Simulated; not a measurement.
# Molecular dynamics, with input and output: C3H7NO2 (part 1 of 2)

C3H7NO2, computed with RKS revPBE-d4/6-31G*.

The geometry comes from this level: PBE0-D4/def2-TZVP. Figures and captions count atoms from 1; the log counts them from 0 in places.

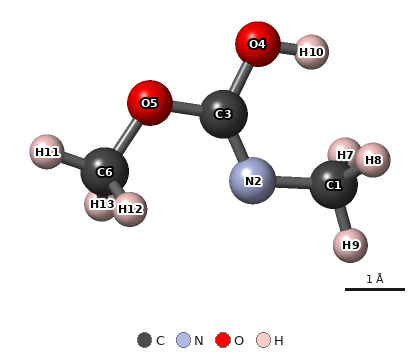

Figure 1. The starting structure (ball-and-stick view, seen at a tilt; atoms are numbered from 1 in the order of the input). Bond lengths as drawn: C–H 1.09 to 1.10 Å, C–N 1.26 to 1.44 Å, C–O 1.33 to 1.42 Å and H–O 0.96 Å.

### Input file
```yaml
crystal:
  periodic: [false, false, false]
  atoms:
    - {symbol: C, position_ang: [0.694803, -1.479557, 1.062707]}
    - {symbol: N, position_ang: [0.150749, -0.231824, 0.592065]}
    - {symbol: C, position_ang: [-0.026713, -0.096012, -0.650502]}
    - {symbol: O, position_ang: [0.227759, -0.979038, -1.630013]}
    - {symbol: O, position_ang: [-0.519534, 1.003659, -1.205018]}
    - {symbol: C, position_ang: [-0.844592, 2.049287, -0.302783]}
    - {symbol: H, position_ang: [0.051015, -2.340858, 0.828317]}
    - {symbol: H, position_ang: [1.698600, -1.685682, 0.661265]}
    - {symbol: H, position_ang: [0.791585, -1.446307, 2.147965]}
    - {symbol: H, position_ang: [0.584342, -1.779057, -1.230030]}
    - {symbol: H, position_ang: [-1.225671, 2.859667, -0.920985]}
    - {symbol: H, position_ang: [0.039549, 2.369918, 0.250469]}
    - {symbol: H, position_ang: [-1.601591, 1.721007, 0.411243]}
basis:
  gaussian: {orbitals: "6-31G*"}
hamiltonian: {xc: {name: revPBE}, dispersion: d4}
md: {timestep: 1 fs, n_steps: 20, ensemble: nvt_langevin, temperature: 700, initial_velocities: maxwell_boltzmann, friction: 0.01, seed: 157}
```

Run as:
```bash
dft run in.yaml --threads 4 --pin off --events-out ev --progress --plain --max-ram 10444MiB
```

### What the program printed
```
Functional definition: revPBE
  name "revPBE"
  cite "Zhang & Yang, Phys. Rev. Lett. 80, 890 (1998) doi:10.1103/PhysRevLett.80.890"
  cite "Perdew, Burke & Ernzerhof, Phys. Rev. Lett. 77, 3865 (1996) doi:10.1103/PhysRevLett.77.3865"
  parameter kappa = 1.245
  parameter beta = 0.06672455060314922
  exchange = pbe_x(kappa = kappa, mu = beta*pi^2/3)
  correlation = pbe_c(beta = beta)
1259 factors; their error is unknown
mean field evaluation 1: about -8795.5643 eV, gradient 7.1e1 eV
mean field evaluation 2: about -8779.2816 eV, gradient 1.1e2 eV
mean field evaluation 4: about -8805.7244 eV, gradient 7.9e0 eV
mean field evaluation 8: about -8805.8403 eV, gradient 1.8e-1 eV
mean field evaluation 16: about -8805.7560 eV, gradient 4.0e-4 eV
mean field -8805.75601521 eV, -323.6055648033 hartree, gradient 6.1e-5 eV, S^2 0.000000; 0 other end points of the search recorded, 0 dependent functions left out
the calculation of the forces begins
reference -8805.75604291 eV, -323.6055658211 hartree; 24, 24 occupied and 80, 80 virtual orbitals, 1259 factors
md step     0: t =     0.00 fs  T =   646.2 K  F+E_penalty+E_count = -8806.60005414 eV  E_kin = 1.085784 eV  (29 SCF iters)
these checks for a lower state are left out or cut short: starts, cluster_reference, orbital_swaps, neighbouring_geometries, increment
1259 factors; their error is unknown
mean field -8805.60778597 eV, -323.6001174790 hartree, gradient 1.0e-5 eV, S^2 0.000000; 0 other end points of the search recorded, 0 dependent functions left out
[... from here on the field's lines of each further geometry are left out, up to the last ...]
md step     1: t =     1.00 fs  T =   543.6 K  F+E_penalty+E_count = -8806.45373585 eV  E_kin = 0.913405 eV  (32 SCF iters, 5 dispersion substeps)
md step     2: t =     2.00 fs  T =   403.6 K  F+E_penalty+E_count = -8806.27018999 eV  E_kin = 0.678138 eV  (32 SCF iters, 5 dispersion substeps)
md step     3: t =     3.00 fs  T =   356.6 K  F+E_penalty+E_count = -8806.15121524 eV  E_kin = 0.599286 eV  (32 SCF iters, 5 dispersion substeps)
md step     4: t =     4.00 fs  T =   325.8 K  F+E_penalty+E_count = -8806.05720083 eV  E_kin = 0.547430 eV  (33 SCF iters, 5 dispersion substeps)
md step     5: t =     5.00 fs  T =   265.1 K  F+E_penalty+E_count = -8805.95506926 eV  E_kin = 0.445541 eV  (33 SCF iters, 5 dispersion substeps)
md step     6: t =     6.00 fs  T =   254.9 K  F+E_penalty+E_count = -8805.89326368 eV  E_kin = 0.428394 eV  (34 SCF iters, 5 dispersion substeps)
md step     7: t =     7.00 fs  T =   263.7 K  F+E_penalty+E_count = -8805.92850547 eV  E_kin = 0.443090 eV  (34 SCF iters, 5 dispersion substeps)
md step     8: t =     8.00 fs  T =   338.7 K  F+E_penalty+E_count = -8806.05200428 eV  E_kin = 0.569169 eV  (34 SCF iters, 5 dispersion substeps)
md step     9: t =     9.00 fs  T =   423.9 K  F+E_penalty+E_count = -8806.19529294 eV  E_kin = 0.712236 eV  (32 SCF iters, 5 dispersion substeps)
md step    10: t =    10.00 fs  T =   527.4 K  F+E_penalty+E_count = -8806.28697941 eV  E_kin = 0.886299 eV  (32 SCF iters, 5 dispersion substeps)
md step    11: t =    11.00 fs  T =   506.1 K  F+E_penalty+E_count = -8806.30485383 eV  E_kin = 0.850366 eV  (32 SCF iters, 5 dispersion substeps)
md step    12: t =    12.00 fs  T =   483.7 K  F+E_penalty+E_count = -8806.26570191 eV  E_kin = 0.812793 eV  (32 SCF iters, 5 dispersion substeps)
md step    13: t =    13.00 fs  T =   384.9 K  F+E_penalty+E_count = -8806.17478575 eV  E_kin = 0.646720 eV  (32 SCF iters, 5 dispersion substeps)
md step    14: t =    14.00 fs  T =   318.0 K  F+E_penalty+E_count = -8806.07550311 eV  E_kin = 0.534362 eV  (33 SCF iters, 5 dispersion substeps)
md step    15: t =    15.00 fs  T =   311.3 K  F+E_penalty+E_count = -8806.02622308 eV  E_kin = 0.523086 eV  (33 SCF iters, 5 dispersion substeps)
md step    16: t =    16.00 fs  T =   296.0 K  F+E_penalty+E_count = -8806.02531395 eV  E_kin = 0.497418 eV  (34 SCF iters, 5 dispersion substeps)
md step    17: t =    17.00 fs  T =   281.1 K  F+E_penalty+E_count = -8806.03261666 eV  E_kin = 0.472295 eV  (52 SCF iters, 5 dispersion substeps)
md step    18: t =    18.00 fs  T =   271.2 K  F+E_penalty+E_count = -8806.05256164 eV  E_kin = 0.455639 eV  (34 SCF iters, 5 dispersion substeps)
md step    19: t =    19.00 fs  T =   343.2 K  F+E_penalty+E_count = -8806.09890128 eV  E_kin = 0.576773 eV  (32 SCF iters, 5 dispersion substeps)
the calculation of the forces begins
reference -8805.34610104 eV, -323.5905007352 hartree; 24, 24 occupied and 80, 80 virtual orbitals, 1259 factors
1259 factors; their error is unknown
mean field evaluation 192: about -8805.3461 eV, gradient 1.6e-5 eV
mean field -8805.34607319 eV, -323.5904997120 hartree, gradient 1.6e-5 eV, S^2 0.000000; 1 other end points of the search recorded, 0 dependent functions left out
the calculation of the forces begins
reference -8805.34610104 eV, -323.5905007352 hartree; 24, 24 occupied and 80, 80 virtual orbitals, 1259 factors
md step    20: t =    20.00 fs  T =   377.3 K  F+E_penalty+E_count = -8806.18035678 eV  E_kin = 0.634042 eV  (52 SCF iters, 5 dispersion substeps)
```

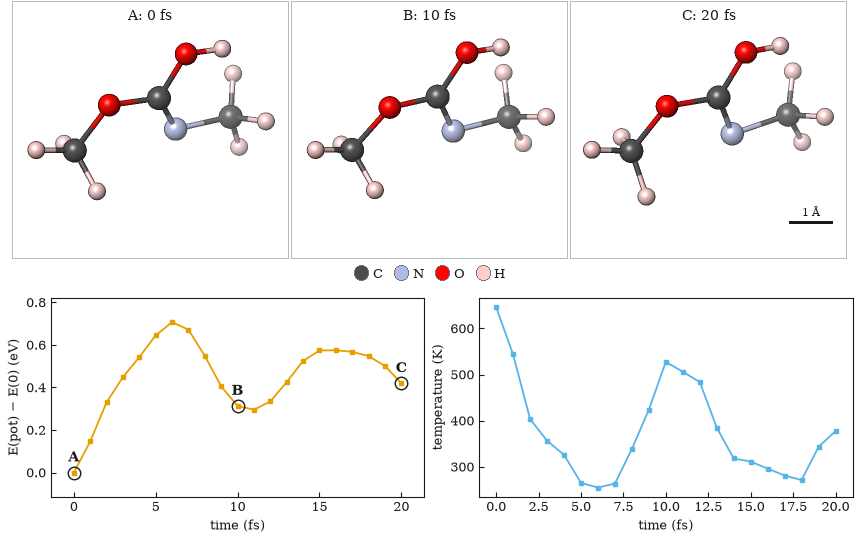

Figure 2. Frames of the molecular dynamics (ball-and-stick, seen at a tilt) above the curves, on which the letters mark them. The trajectory kept here has 21 frames over 20 fs. The temperature starts at 646 K, ranges from 255 to 646 K and averages 373 K over the second half. The potential energy ends 0.420 eV above its first value. After an unweighted best fit of the last frame on the first, the root-mean-square displacement is 0.12 Å, and H12 has moved furthest (0.24 Å).

```
Total energy: -8806.18038462 eV, -323.6211600914 hartree
Atom 0 at     0.602935    -1.445444     1.078330 Å, force     1.603284    -0.845123     1.294299 eV/Å
Atom 1 at     0.123889    -0.106988     0.685887 Å, force    -0.117148    -1.974231    -2.194636 eV/Å
Atom 2 at    -0.033493    -0.146468    -0.625900 Å, force    -0.388118     3.104148     0.336183 eV/Å
Atom 3 at     0.214346    -1.096278    -1.569914 Å, force    -0.310899     0.566249     0.283951 eV/Å
Atom 4 at    -0.453044     1.024645    -1.298308 Å, force     0.866571    -1.017722     1.039939 eV/Å
Atom 5 at    -0.848788     2.093820    -0.389627 Å, force    -0.980069    -1.192226     1.456950 eV/Å
Atom 6 at    -0.025141    -2.345790     0.874606 Å, force    -0.440760     0.395349    -0.376326 eV/Å
Atom 7 at     1.641768    -1.725022     0.628063 Å, force    -1.064917     0.527055     0.621565 eV/Å
Atom 8 at     0.712723    -1.518942     2.197021 Å, force     0.147156     0.354474    -0.650172 eV/Å
Atom 9 at     0.457518    -1.904370    -1.086030 Å, force     0.139324    -0.358593     0.140515 eV/Å
Atom 10 at    -1.262792     2.863607    -1.000516 Å, force    -0.303256     0.786298    -0.981021 eV/Å
Atom 11 at    -0.104308     2.561144     0.315077 Å, force     0.069879    -0.845390    -0.691517 eV/Å
Atom 12 at    -1.698048     1.676215     0.240927 Å, force     0.778955     0.499711    -0.279729 eV/Å
Dipole moment:     0.022161    -0.267856     0.127793 e Å
```

### Trajectory as extended XYZ (Å, eV, eV/Å), 16 of the 21 frames kept, from step=0 to step=20
```
13
Properties=species:S:1:pos:R:3:forces:R:3 step=0 time_fs=0.0 energy=-8806.60005 temperature=646.2
C     0.6948   -1.4796    1.0627    0.0101  -0.0202   0.0237
N     0.1507   -0.2318    0.5921   -0.0008   0.3808   1.5230
C    -0.0267   -0.0960   -0.6505    0.0486  -0.1627  -0.1609
O     0.2278   -0.9790   -1.6300   -0.0895  -0.1196  -1.3859
O    -0.5195    1.0037   -1.2050   -0.3032   0.5032  -1.0417
C    -0.8446    2.0493   -0.3028   -0.0461   0.1653   0.2011
H     0.0510   -2.3409    0.8283   -0.2092  -0.3561  -0.0810
H     1.6986   -1.6857    0.6613    0.3777  -0.1230  -0.1404
H     0.7916   -1.4463    2.1480    0.0473  -0.0104   0.4259
H     0.5843   -1.7791   -1.2300    0.2730  -0.6000   0.3523
H    -1.2257    2.8597   -0.9210   -0.1420   0.3004  -0.2333
H     0.0395    2.3699    0.2505    0.3074   0.1362   0.2301
H    -1.6016    1.7210    0.4112   -0.2731  -0.0938   0.2872
13
Properties=species:S:1:pos:R:3:forces:R:3 step=1 time_fs=1.0 energy=-8806.45374 temperature=543.6
C     0.6932   -1.4764    1.0690   -0.2828   0.2917  -0.5338
N     0.1519   -0.2305    0.5913   -0.1524   0.8385   1.0564
C    -0.0393   -0.0897   -0.6607    0.8459  -1.3322   1.2890
O     0.2300   -0.9873   -1.6242   -0.5178   0.7186  -2.0077
O    -0.5062    0.9985   -1.1986   -0.9589   1.3079  -1.6894
C    -0.8496    2.0506   -0.3036    0.0206   0.5453  -1.3255
H     0.0127   -2.2873    0.8046   -0.1798  -0.8193  -0.0368
H     1.6865   -1.6732    0.6520    0.5175  -0.2961  -0.1292
H     0.7791   -1.4612    2.1465    0.0864   0.0397   0.7136
H     0.5757   -1.7794   -1.2391    0.5727  -1.2592   0.8219
H    -1.2142    2.8715   -0.9466   -0.0069  -0.1199   0.1015
H     0.0284    2.3453    0.2176    1.0885   0.5409   0.8351
H    -1.5871    1.7458    0.3972   -1.0328  -0.4559   0.9050
13
Properties=species:S:1:pos:R:3:forces:R:3 step=3 time_fs=3.0 energy=-8806.15121 temperature=356.6
C     0.6912   -1.4703    1.0778   -1.3829   0.3367  -0.7801
N     0.1508   -0.2230    0.5914   -0.2375   1.4044   0.5273
C    -0.0598   -0.0789   -0.6757    2.2615  -3.7171   3.5291
O     0.2314   -1.0006   -1.6186   -0.3736   0.2139  -1.9804
O    -0.4826    0.9902   -1.1883   -2.1778   3.2138  -2.8779
C    -0.8608    2.0566   -0.3078    0.7301   0.8800  -1.9476
H    -0.0677   -2.2030    0.7555    0.3750  -1.0374   0.2819
H     1.6639   -1.6592    0.6372    0.8088  -0.5454  -0.1511
H     0.7552   -1.4870    2.1668    0.0845   0.0775   0.3136
H     0.5780   -1.8157   -1.2418    0.1845  -0.3387   0.6575
H    -1.1892    2.8911   -0.9840    0.0257  -0.5956   0.4632
H     0.0454    2.3263    0.1827    0.8767   0.6478   0.9935
H    -1.5936    1.7706    0.3970   -1.1751  -0.5399   0.9709
13
Properties=species:S:1:pos:R:3:forces:R:3 step=4 time_fs=4.0 energy=-8806.05720 temperature=325.8
C     0.6879   -1.4672    1.0801   -1.7277   0.1699  -0.7159
N     0.1490   -0.2160    0.5915   -0.1682   1.4126   0.5462
C    -0.0684   -0.0769   -0.6783    2.7011  -4.4522   4.0095
O     0.2314   -1.0068   -1.6170   -0.0655  -0.5841  -1.5944
O    -0.4731    0.9889   -1.1855   -2.5491   3.8360  -3.2773
C    -0.8664    2.0600   -0.3131    1.3045   0.8284  -1.0023
H    -0.1068   -2.1734    0.7347    0.7588  -0.9462   0.5026
H     1.6588   -1.6631    0.6259    0.6367  -0.5446  -0.0368
H     0.7463   -1.4971    2.1838    0.0690   0.0962  -0.1952
H     0.5830   -1.8457   -1.2357   -0.2405   0.6701   0.2977
H    -1.1738    2.8961   -0.9940   -0.0730  -0.5985   0.4387
H     0.0723    2.3292    0.1806   -0.0702   0.4080   0.6196
H    -1.6127    1.7711    0.4079   -0.5761  -0.2956   0.4076
13
Properties=species:S:1:pos:R:3:forces:R:3 step=5 time_fs=5.0 energy=-8805.95507 temperature=265.1
C     0.6834   -1.4636    1.0811   -1.6803  -0.0892  -0.7244
N     0.1461   -0.2081    0.5919   -0.0492   1.2309   0.7009
C    -0.0762   -0.0794   -0.6775    2.8818  -4.6149   4.0043
O     0.2313   -1.0138   -1.6158    0.1228  -1.1089  -1.2246
O    -0.4649    0.9895   -1.1836   -2.6858   4.0172  -3.4816
C    -0.8707    2.0627   -0.3197    1.7723   0.5981   0.1030
H    -0.1393   -2.1552    0.7191    1.1057  -0.7992   0.7104
H     1.6631   -1.6734    0.6090    0.1256  -0.4266   0.2328
H     0.7424   -1.5037    2.2010    0.0513   0.1150  -0.7114
H     0.5840   -1.8720   -1.2269   -0.5275   1.3706   0.0294
H    -1.1588    2.8956   -0.9970   -0.2184  -0.4242   0.2610
H     0.0983    2.3370    0.1853   -0.9341   0.1670   0.2589
H    -1.6339    1.7666    0.4176    0.0358  -0.0357  -0.1585
```

Cost: the run behind this (13 atoms in its input) needed 25 s of wall time on 4 threads of Arm Neoverse V1. The host was shared with other jobs. The program was a development build.
